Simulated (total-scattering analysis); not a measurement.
# Which pairs make the peaks of G(r)? The case of liquid furan

Liquid furan at 380 K, in a periodic box of 810 atoms; classical molecular dynamics, MMFF94 bonds, angles, torsions, charges and radii (Halgren, J. Comput. Chem. 17, 490 (1996)) in harmonic and 12-6 forms. The density is 0.94 g/cm³, the mean pressure 0.1 GPa at fixed volume. All curves are averages over 8.4 ps.

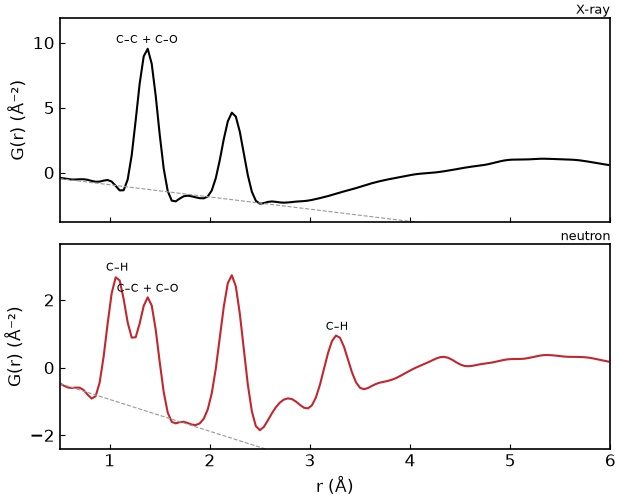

In the X-ray curve the peak at 1.37 Å comes mainly from C–C and C–O pairs together. In the neutron curve the peak at 1.07 Å comes mainly from C–H pairs, that at 1.38 Å from C–C and C–O pairs together and that at 3.27 Å from C–H pairs. X-rays bring out C–C (44 % of their weight at Q = 0, 20 % for neutrons), neutrons C–H (41 % against 15 %). Hydrogen is taken as deuterium. At small r no two atoms meet, and G(r) follows −4πρ₀r (dashed) with ρ₀ = 0.0748 atoms per Å³. Measured curves are checked by that slope. The curves include the broadening of a measurement up to Q = 25 Å⁻¹ with a Lorch window.

Measured cost: 2.1 min on 1 thread of Intel Xeon Platinum 8559C (Emerald Rapids), shared host (LAMMPS, dynamics of 48300 steps in all, H4C4O, 810 atoms).

[The MMFF94 radii named for the starting cell were scaled by 0.96; in molecules described by MMFF94, hydrogen bound to N, O or S took a small fixed 12-6 site in their place.]
